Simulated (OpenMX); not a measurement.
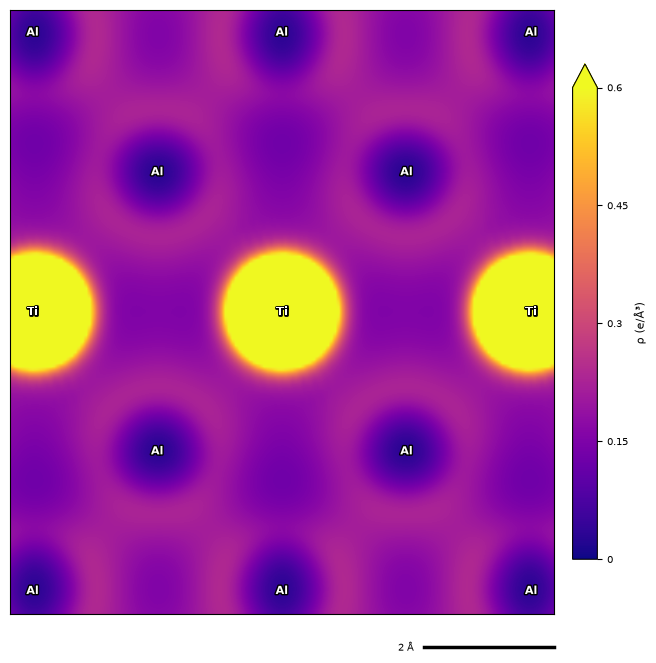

Figure 1: TiAl3. Valence charge density (pseudo) on the (100) plane of the conventional cell.

Space group I4/mmm; a structure from a database of computed crystals, not necessarily the ambient phase.

These are results of Kohn-Sham DFT of a periodic cell, PBE, OpenMX 2013 PBE set in OpenMX, not measurements.

In a pseudopotential calculation such maps are meaningful between the atoms, not at the nuclei.

```
Ti Al
1.0
     3.82221    0.00000    0.00000
     0.00000    3.82221    0.00000
     0.00000    0.00000    8.56134
Ti Al
2 6
Direct
  0.00000 0.00000 0.00000
  0.50000 0.50000 0.50000
  0.50000 0.00000 0.25000
  0.00000 0.50000 0.75000
  0.00000 0.50000 0.25000
  0.50000 0.00000 0.75000
  0.00000 0.00000 0.50000
  0.50000 0.50000 0.00000
```

### Read the bonding off the picture.

The section cuts through Ti and Al sites.
Ti–Al (2.87 Å): the density is about 0.2 e/Å³ at the midpoint.
Al–Al (2.87 Å): ρ at the midpoint is about 0.21 e/Å³.
Between the atoms the lowest density in this plane is 0.13 e/Å³.

The PBE band structure behind this (4 atoms in its input) took 6 min of wall time on one thread of Arm Neoverse V2. Command: `openmx TiAl3.dat -nt 1 > TiAl3.std`. The host was shared, so the time is rough.
